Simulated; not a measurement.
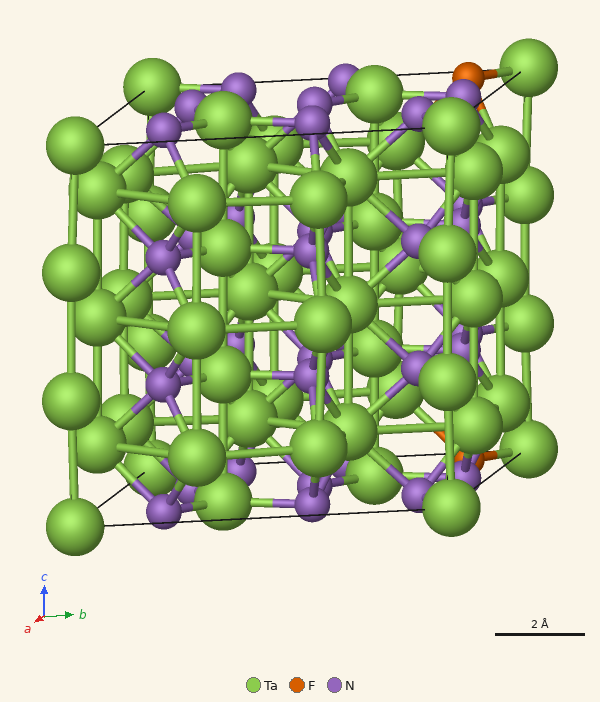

*The structure (ball-and-stick view of the cell of the calculation, seen slightly off an axis).*

Ta27N26F (charge +1): single-point calculation (part 1 of 3)

System: Ta27N26F (defect cell, 54 atoms in the cell, total charge +1).
Method: DFT PBE, scalar-relativistic, plane waves, PAW, spin-polarised.

The structure derives from an entry of the Crystallography Open Database.

### The program's output
```
Engine: dft, aarch64-unknown-linux-gnu
Pseudopotentials: kind: paw
Pseudopotential: Ta, paw, valence charge 13, recommended cutoff 420 eV (normal), Ta.paw
Pseudopotential: F, paw, valence charge 7, recommended cutoff 420 eV (normal), F.paw
Pseudopotential: N, paw, valence charge 5, recommended cutoff 420 eV (normal), N.paw
Functional definition: PBE
  parameter kappa = 0.804
  parameter beta = 0.06672455060314922
  exchange = pbe_x(kappa = kappa, mu = beta*pi^2/3)
  correlation = pbe_c(beta = beta)
Crystal: 54 atoms, lattice volume = 612.567 Å³
Basis set: ecut = 420 eV, 11897 PW (Γ), exchange–correlation on 128×128×120 points (8 copies of the dense FFT grid, shifted against one another)
Bands: 299, of which v1, the nominal top of the filled ones, is band 244 counted from 1 (243 counted from 0)
Symmetry: 1 space group operations
Space group: P1 (ITA 1), of the structure as read, at distance tolerance 8.5e-5 Å
Magnetic group: BNS 1.1 (UNI 1), of the structure as read, at distance tolerance 8.5e-5 Å
k-points: 10 of 18 (time reversal used)
Non-local potential: Ta, projectors of the file, l = 0: 3, l = 1: 2, l = 2: 2, l = 3: 1
Non-local potential: F, projectors of the file, l = 0: 2, l = 1: 2, l = 2: 1
Non-local potential: N, projectors of the file, l = 0: 2, l = 1: 2, l = 2: 1
PAW form: soft (Blöchl's): semilocal exchange-correlation on the pseudo side does not see the compensation charge
PAW one-centre angular grid: Ta, 590 points (default); XC on 64 Gauss nodes
PAW one-centre angular grid: F, 110 points (default); XC on 64 Gauss nodes
PAW one-centre angular grid: N, 110 points (default); XC on 64 Gauss nodes
Initial density: superposition of atomic densities (chi_scale 0.1, normalization cell, long waves kept (reshape's long-wave potential 0.40 eV rms))
Starting moments: Σ|m| = 1.2 μB on 6 of 54 sites
Initial wavefunctions: pseudopotential atomic-orbital guess
Functional: x = pbe(κ = 0.804, μ = 0.2195149727645171), c = pbe(β = 0.06672455060314922)
SCF iter   1: F=—  HF=-279052.953118 eV  |F-HF|=—  |Δ(HF+E_count)|=         —  Δρ=7.81e-2 (↑7.81e-2 ↓7.37e-2)  dr2=2.46e2  dr2_m=5.79e-2  M=0.016 μB ∫|m|=0.230 μB  β_m=0.30  ethr=3.10e-3  ⟨swp⟩=6.2  Hψ=22935  notcnv=0  defer=153
Mixer restart at iter 1: flushing history
preconditioner: auto → Resta (q_TF=auto, 2.626 Å⁻¹)  ε∞=7.1  [insulator: Δε(μ)=0.101 eV  Ē_g=9.964 eV  σ=0.050 eV  W_gap=0.55  n_scr=198 (ndim 8)  ℏωp=24.7 eV  f_vac=0.000  D(μ)=3.54/eV (n_scr^D=8)  ε∞_Penn≈7.1]
spin=Collinear: Resta preconditioning applied to the charge; magnetization (m = ρ↑ − ρ↓) channel mixes plain (no charge-response kernel on spin).
SCF iter   2: F=—  HF=-279043.445557 eV  |F-HF|=—  |Δ(HF+E_count)|=    9.51e0  Δρ=2.55e-2 (↑2.55e-2 ↓2.39e-2)  dr2=3.64e1  dr2_m=5.20e-2  M=0.017 μB ∫|m|=0.174 μB  β_m=0.35  ethr=3.10e-3  ⟨swp⟩=5.2  Hψ=18069  notcnv=0  defer=952
SCF iter   3: F=—  HF=-279039.222096 eV  |F-HF|=—  |Δ(HF+E_count)|=    4.22e0  Δρ=1.51e-2 (↑1.50e-2 ↓1.51e-2)  dr2=7.64e0  dr2_m=1.06e-2  M=0.001 μB ∫|m|=0.117 μB  β_m=0.49  ethr=3.10e-3  ⟨swp⟩=5.1  Hψ=10860  notcnv=0  defer=982
SCF iter   4: F=—  HF=-279040.224936 eV  |F-HF|=—  |Δ(HF+E_count)|=    1.00e0  Δρ=6.34e-3 (↑5.99e-3 ↓6.34e-3)  dr2=9.70e-1  dr2_m=8.30e-4  M=0.001 μB ∫|m|=0.049 μB  β_m=0.64  ethr=1.57e-3  ⟨swp⟩=5.3  Hψ=9882  notcnv=0  defer=984
SCF iter   5: F=—  HF=-279040.704697 eV  |F-HF|=—  |Δ(HF+E_count)|=   4.80e-1  Δρ=1.92e-3 (↑1.87e-3 ↓1.92e-3)  dr2=8.20e-2  dr2_m=2.06e-5  M=0.001 μB ∫|m|=0.021 μB  β_m=0.66  ethr=1.99e-4  ⟨swp⟩=5.5  Hψ=11131  notcnv=0  defer=988
SCF iter   6: F=—  HF=-279040.713349 eV  |F-HF|=—  |Δ(HF+E_count)|=   8.65e-3  Δρ=6.62e-4 (↑6.62e-4 ↓6.57e-4)  dr2=1.77e-2  dr2_m=5.93e-6  M=0.000 μB ∫|m|=0.008 μB  β_m=0.83  ethr=1.68e-5  ⟨swp⟩=2.5  Hψ=8934  notcnv=0  defer=987
SCF iter   7: F=—  HF=-279040.726257 eV  |F-HF|=—  |Δ(HF+E_count)|=   1.29e-2  Δρ=2.72e-4 (↑2.72e-4 ↓2.68e-4)  dr2=3.83e-3  dr2_m=5.29e-7  M=0.000 μB ∫|m|=0.003 μB  β_m=0.79  ethr=3.63e-6  ⟨swp⟩=2.8  Hψ=9259  notcnv=0  defer=986
SCF iter   8: F=—  HF=-279040.725918 eV  |F-HF|=—  |Δ(HF+E_count)|=   3.39e-4  Δρ=9.39e-5 (↑9.08e-5 ↓9.39e-5)  dr2=4.24e-4  dr2_m=3.65e-7  M=0.000 μB ∫|m|=0.001 μB  β_m=0.82  ethr=7.86e-7  ⟨swp⟩=2.3  Hψ=8317  notcnv=0  defer=986
SCF iter   9: F=—  HF=-279040.725999 eV  |F-HF|=—  |Δ(HF+E_count)|=   8.09e-5  Δρ=2.68e-5 (↑2.63e-5 ↓2.68e-5)  dr2=3.60e-5  dr2_m=1.59e-8  M=0.000 μB ∫|m|=0.000 μB  β_m=0.81  ethr=8.70e-8  ⟨swp⟩=2.5  Hψ=8638  notcnv=0  defer=986
SCF iter  10: F=—  HF=-279040.726082 eV  |F-HF|=—  |Δ(HF+E_count)|=   8.26e-5  Δρ=1.24e-5 (↑1.23e-5 ↓1.24e-5)  dr2=5.17e-6  dr2_m=1.54e-9  M=0.000 μB ∫|m|=0.000 μB  β_m=0.75  ethr=7.39e-9  ⟨swp⟩=2.6  Hψ=9726  notcnv=0  defer=986
SCF iter  11: F=—  HF=-279040.726082 eV  |F-HF|=—  |Δ(HF+E_count)|=   4.03e-8  Δρ=5.94e-6 (↑5.94e-6 ↓5.84e-6)  dr2=5.96e-7  dr2_m=2.18e-10  M=0.000 μB ∫|m|=0.000 μB  β_m=0.71  ethr=1.06e-9  ⟨swp⟩=2.6  Hψ=8805  notcnv=0  defer=986
SCF iter  12: F=—  HF=-279040.726082 eV  |F-HF|=—  |Δ(HF+E_count)|=   3.45e-8  Δρ=2.11e-6 (↑2.04e-6 ↓2.11e-6)  dr2=9.44e-8  dr2_m=1.05e-10  M=0.000 μB ∫|m|=0.000 μB  β_m=0.75  ethr=1.22e-10  ⟨swp⟩=3.0  Hψ=9949  notcnv=0  defer=986
SCF iter  13: F=-279040.726082 eV  HF=-279040.726082 eV  |F-HF|=2.56e-9  |Δ(HF+E_count)|=   1.72e-8  Δρ=7.55e-7 (↑7.45e-7 ↓7.55e-7)  dr2=1.11e-8  dr2_m=2.19e-11  M=0.000 μB ∫|m|=0.000 μB  ethr=1.94e-11  ⟨swp⟩=14.7  Hψ=34903  notcnv=0
SCF 1 converged in 13 iterations: F = -279040.726082 eV  dr2 = 1.11e-8
  greatest PAW one-centre occupation: 1.000 electrons in one spin orbital (limit 2), on the Ta atom at site 25 (counted from 0), in its partial waves of l = 0
```

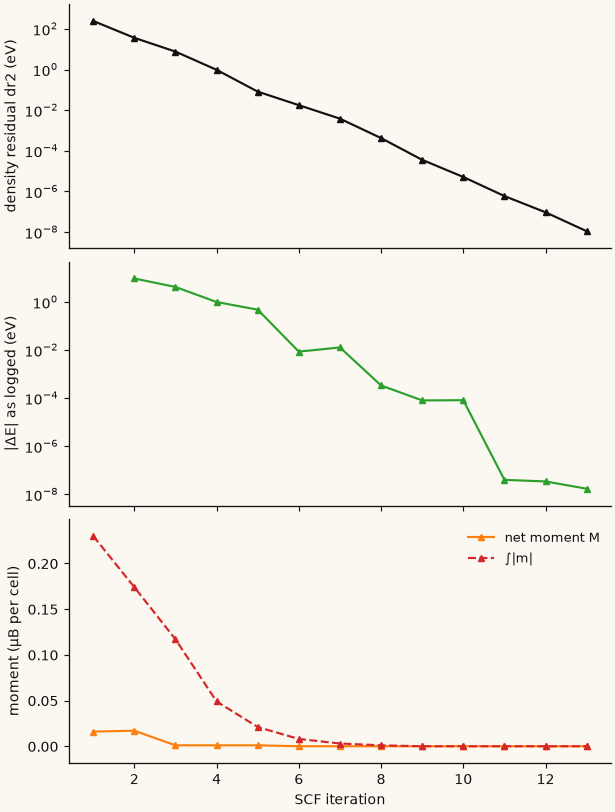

*Convergence of the self-consistent field: density residual dr2, size of the energy change and magnetic moment against the SCF iteration.*

The residual falls at every step. The net moment stays at 0.0 μB per cell, and ∫|m| falls to zero.

```
WARN: the starting moments were not kept: the SCF closed with an absolute magnetisation of 3.0e-5 μB, where they sum to 1.2 μB in size (6 sites). That is at most 0.1 of that sum. Measured as dr2_m measures the in/out step, that magnetisation stands 1.4e-11 eV from none, at or under the dr2_threshold of 1.0e-7 eV: it is no larger than a step whose dr2_m would equal this threshold. The system may hold no moment; this SCF shows only that its start led to no more than that. To try another start: raise the starting moments (crystal.atoms[].spin, magnetization.per_species, magnetization.initial_magnetization, or on a non-collinear deck that types none of these the spinor_matrix: blocks that start its atoms; where the total moment is fixed, keep their sum and leave initial_magnetization as it is; typed ones take the place of any that the run laid by itself, positive ones on a crystal's lanthanoids without a Hubbard term where scf.initial_density.shell_occupations: [] is typed) or, if the notice of its spin-set hold's release reads "site moments contracting" or "site moments show no strong build", lengthen the hold (scf.mixing.spin_hold: { on: { confirm: 4 } }). Each may lead to a state that holds a moment. A second SCF, from the converged charge density, with the starting moments and any scf.initial_density.shell_occupations laid on it anew, would have followed, and was not run: the deck does not ask for one (magnetization.retry_lost_moments is false, the default). To let it run, set magnetization.retry_lost_moments: true and run the deck again, where that key's refused combinations let it; where memory then withholds it, that run's warning says so.
SCF converged after 13 iterations
Magnetization: 0.0000 μB (243.5000 up, 243.5000 down)
Absolute magnetization: 0.0000 μB (∫|ρ↑−ρ↓|, with the PAW one-centre terms)
Spin contamination: 0.0000 ħ² per cell (⟨S²⟩ above its minimum at these occupations)
Per-site moments (μB) at R_I (Å): [(-1.296415125184368e-7, 0.8910191116691337), (8.627376399784843e-8, 0.8848029326542062), (-1.3041613594200684e-7, 0.8910317347278413), (4.462855114467993e-8, 0.8847245036729336), (5.292560264158571e-8, 0.8818299847081276), (4.559660095240479e-8, 0.8847122089561414), (1.034216749328888e-6, 0.8687232698241362), (1.8981829381863497e-7, 0.8911839518203178), (1.0217017351674376e-6, 0.8687083923640043), (1.0186832481313965e-6, 0.8686556357394078), (1.8922615834248056e-7, 0.8911930828799596), (1.005606565069053e-6, 0.8686462507552891), (-1.3192240123070494e-7, 0.8910662267234897), (8.541630942479633e-8, 0.8847821582253881), (-1.3125433056242514e-7, 0.8910323882855702), (4.8035613736958825e-8, 0.8846764268017042), (5.4354320551170785e-8, 0.8817960463995705), (4.4810561225821385e-8, 0.8847140382113577), (1.7037185762890782e-7, 0.8279368768316003), (-3.8860984308657005e-7, 0.8429085417299708), (-3.873136447749766e-7, 0.8429077825622463), (3.4070606551403614e-7, 0.8451552067423798), (-3.649987596235541e-7, 0.8416599320143803), (-3.588294654735594e-7, 0.8416565744253063), (-1.278987630765541e-7, 0.8419684370678906), (-2.876255783496828e-7, 0.8413768972235135), (-2.8279080357121187e-7, 0.8413510634413356), (3.9455714888787903e-7, 0.8557698002651508), (-1.9665222940165653e-7, 0.8474665965828698), (-1.9016328618000185e-7, 0.8474652112807972), (8.072717981208096e-8, 0.8500002740641276), (-4.444626952334527e-8, 0.8416599320143803), (-4.6214934586395145e-8, 0.8416565744253063), (1.4010356086311852e-8, 0.8419684370678906), (2.1336794696297877e-8, 0.8458305267519752), (2.0737540902627103e-8, 0.8458450037265796), (-1.4444680444266244e-7, 0.8514170376611107), (-3.20802248261722e-8, 0.8413813299012295), (-3.458452295926661e-8, 0.8413510634413356), (-9.817255758991603e-8, 0.8279368768316003), (4.542250013459189e-8, 0.8429600810549953), (4.568735247571018e-8, 0.8429166864838147), (-3.6136509513160346e-7, 0.845164721603486), (-1.0198901275807968e-7, 0.8464380499914084), (-1.0077149424317878e-7, 0.8464300068580621), (-9.576651777281016e-8, 0.8279369076682382), (4.4607351392662034e-8, 0.8429085417299708), (4.4717373422520256e-8, 0.8429077825622463), (-3.576399867130987e-7, 0.8451552067423798), (-9.979669033791402e-8, 0.846456770994155), (-1.0064499485997596e-7, 0.8464615702282312), (-1.4791207642783075e-7, 0.8514845460313183), (-3.2256218766894516e-8, 0.8413768972235135), (-3.3945171491636374e-8, 0.8413974160661227)]
Free energy (F): -279040.726082 eV
Harris-Foulkes:  -279040.726082 eV  (|F-HF|=2.56e-9)
Internal energy: -279040.721838 eV  (E = F + TS)
E sigma→0 (E₀):  -279040.723960 eV
Entropy (-TS):   -0.004244 eV (-0.079 meV/atom)
Fermi energy:    19.697477 eV
--- Per-component energies (eV) ---
  E_band       = -1991.237588
  E_kinetic    = 13549.373005
  E_local      = -18612.836169  (includes V_loc(G=0)·N_el)
  E_nonlocal   = 1647.987088
  E_hartree    = 6342.232571
  E_xc         = -7562.700237
  E_vxc        = -7629.225918  (∫ρ·V_xc dr)
  E_paw        = -230229.621307  (= ΣΔE_a)
  E_vpaw       = -3631.007704  (= ΣTr[D̂ρ^β])
  E_aug_tail   = 0.009668  (compensation charges beyond the density's cutoff)
  E_ewald      = -44175.166457
  E_smearing   = -0.004244  (= −TS)
  E_closure    = -0.000000  (closes the sum)
  E_deformation_potential = 26.515323  (in the stress; not in F)
  Σ components = -279040.726082   (vs F -279040.726082, Δ=0.00e0)
--- Forces (eV/Å), atoms counted from 1 ---
  atom   1  Ta    -0.01165276    -0.03193846    -0.00550646
  atom   2  Ta     0.00221865    -0.04405445     0.00001704
  atom   3  Ta    -0.00997680    -0.03062332     0.00518231
  atom   4  Ta     0.01250291     0.04526765     0.10679611
  atom   5  Ta     0.06743109     0.02377147    -0.00016565
  atom   6  Ta     0.01351544     0.04748384    -0.10685228
  atom   7  Ta    -0.15110077     0.04072723    -0.05364532
  atom   8  Ta     0.01428358    -0.00189078     0.00017094
  atom   9  Ta    -0.15081590     0.04325021     0.05146835
  atom  10  Ta    -0.15058811    -0.03780113    -0.05474697
  atom  11  Ta     0.01431162     0.00316400     0.00053052
  atom  12  Ta    -0.15046606    -0.03912168     0.05439331
  atom  13  Ta    -0.01147616     0.02950520    -0.00490745
  atom  14  Ta     0.00125325     0.04446958     0.00031861
  atom  15  Ta    -0.01135720     0.03145407     0.00507455
  atom  16  Ta     0.01177608    -0.04844882     0.10774999
  atom  17  Ta     0.06614888    -0.02404252     0.00022576
  atom  18  Ta     0.01245633    -0.04701669    -0.10773394
  atom  19  Ta     0.02803830     0.00032079    -0.00069729
  atom  20  Ta    -0.02453705    -0.00116625     0.03491399
  atom  21  Ta    -0.02436952     0.00047996    -0.03516116
  atom  22  Ta     0.21583374     0.00010533     0.00001758
  atom  23  Ta     0.08891077     0.00002893     0.02274968
  atom  24  Ta     0.08842129     0.00128589    -0.02278089
  atom  25  Ta     0.00059901     0.00023782    -0.00005383
  atom  26  Ta     0.06868820    -0.00101112    -0.01616700
  atom  27  Ta     0.06922969     0.00123233     0.01595814
  atom  28  F      0.38273192    -0.00725442     0.00367554
  atom  29  N     -0.02536890     0.00019136    -0.01815572
  atom  30  N     -0.02507393    -0.00112148     0.01853867
  atom  31  N     -0.05059460     0.00027805     0.00007940
  atom  32  N     -0.04473201    -0.00023515     0.00565595
  atom  33  N     -0.04496046    -0.00086392    -0.00560606
  atom  34  N      0.01577881     0.00140065    -0.00018186
  atom  35  N     -0.00713092    -0.00033276    -0.01537981
  atom  36  N     -0.00826616    -0.00031529     0.01546148
  atom  37  N      0.00989083     0.01381998     0.00093136
  atom  38  N      0.08281980    -0.05217829    -0.05173534
  atom  39  N      0.08209631    -0.05257251     0.05077678
  atom  40  N     -0.02196408    -0.03461425     0.00076060
  atom  41  N     -0.02051442    -0.00377142     0.00803316
  atom  42  N     -0.02040028    -0.00534914    -0.00911023
  atom  43  N     -0.13234916     0.08709517     0.00110990
  atom  44  N     -0.06018153    -0.00319575    -0.02983201
  atom  45  N     -0.05946913    -0.00360192     0.02882909
  atom  46  N     -0.02183458     0.03406645    -0.00008985
  atom  47  N     -0.02175161     0.00561011     0.00845811
  atom  48  N     -0.02150834     0.00504609    -0.00876911
  atom  49  N     -0.12851892    -0.08464874     0.00019829
  atom  50  N     -0.05887259     0.00313084    -0.02871198
  atom  51  N     -0.05878396     0.00333000     0.02836726
  atom  52  N      0.01013411    -0.01317351     0.00024181
  atom  53  N      0.08482443     0.05233330    -0.05167494
  atom  54  N      0.08478115     0.05125749     0.05098081
  max |Σ_I F_I| component: 6.03e-5 eV/Å
--- Band table (eV; the first three rows and the last of 20) ---
  k-point 0 ↑: bands = ["-49.6774", "-49.6693", "-49.6609", "-49.6533", "-49.5995", "-49.5851", "-49.5745", "-49.5605", "-49.5600", "-49.5443", ... 89 levels left out ..., "-15.5932", "-15.5580", "-15.4993", "-15.4815", "-15.4683", "-15.4589", "-15.0633", "-15.0033", "-14.9973", "-9.0413", "1.4623", "2.7421", "2.8354", "2.8515", "2.9033", "3.0231", "3.0896", "3.2803", "3.2903", "3.3491", "3.3665", "3.5412", "3.5546", "3.5809", "3.5969", "3.6177", "3.6209", "3.6382", "3.6692",
      "3.6718", "3.6827", "3.7016", "3.7038", "3.7587", "4.0760", "4.1038", "8.6092", "8.7339", "8.7637", "10.4555", "11.3529", "11.4915", "11.5065", "11.5353", "11.5595", "11.5614", "11.5816", "11.5990", "11.6341", "11.6364", "11.6480", "11.6968", "11.7304", "11.7781", "11.8140", "11.8697", "11.9061", "11.9267", "12.0112", "12.0308", "12.0454", "12.2758", "12.3094", "12.4201", "12.9012", "12.9042", "12.9287", "12.9744", "12.9808",
      "12.9815", "13.0146", "13.0175", "13.0627", "13.0652", "13.1139", "13.1798", "13.2183", "13.2467", "13.4956", "13.5043", "13.5140", "13.5900", "13.6792", "13.6826", "13.8007", "13.8036", "13.8883", "13.9305", "13.9640", "14.0267", "14.0685", "14.2227", "14.4895", "14.5965", "14.6389", "14.6728", "14.6777", "14.6806", "14.6919", "14.6990", "14.7501", "14.8007", "14.8069", "14.8074", "14.8660", "15.0261", "15.0391", "15.0476", "15.0801",
      "15.1057", "15.1287", "15.1433", "15.1532", "15.2094", "15.4616", "15.5044", "15.7470", "16.0325", "16.0757", "16.2174", "17.0546", "17.0901", "17.1831", "17.2086", "17.3107", "17.3570", "17.3935", "17.4209", "17.7186", "17.7227", "17.7252", "17.7832", "17.7902", "17.8249", "17.8373", "17.8612", "17.8619", "17.8818", "17.8938", "17.9285", "17.9572", "18.7549", "18.8154", "19.5769", "19.8619", "20.0014", "20.3404", "20.3491", "20.6660",
      "20.7206", "20.9630", "21.0223", "21.0260", "21.1939", "21.1983", "21.2290", "21.2373", "21.3009", "21.3117", "21.3227", "21.3460", "21.3729", "21.4117", "21.4570", "21.5099", "21.5306", "21.5395", "21.6053", "21.7002", "21.7376", "21.7797", "21.7879", "21.8313", "21.8910", "21.9535", "21.9804", "21.9863", "22.0308", "22.0312", "22.0497", "22.0602", "22.0747", "22.1324", "22.1693", "22.2713", "22.4046", "22.4343", "22.4765", "22.4988",
      "22.5171", "22.5268", "22.5437", "22.6504", "22.6682", "22.7747", "22.7861", "22.8150", "22.8608", "22.8676", "22.9235"]
```

Timing: the run behind this (54 atoms in its input) took 9.1 min (wall time) on 8 threads of Arm Neoverse N1, with a peak memory of 7.7 GiB. The command was `dft run input.yaml --threads 8 --pin off --max-ram 16384MiB --backend cpu --events-out ev --progress --plain --runs-dir out`. The host was shared with other jobs. The program was a development build.
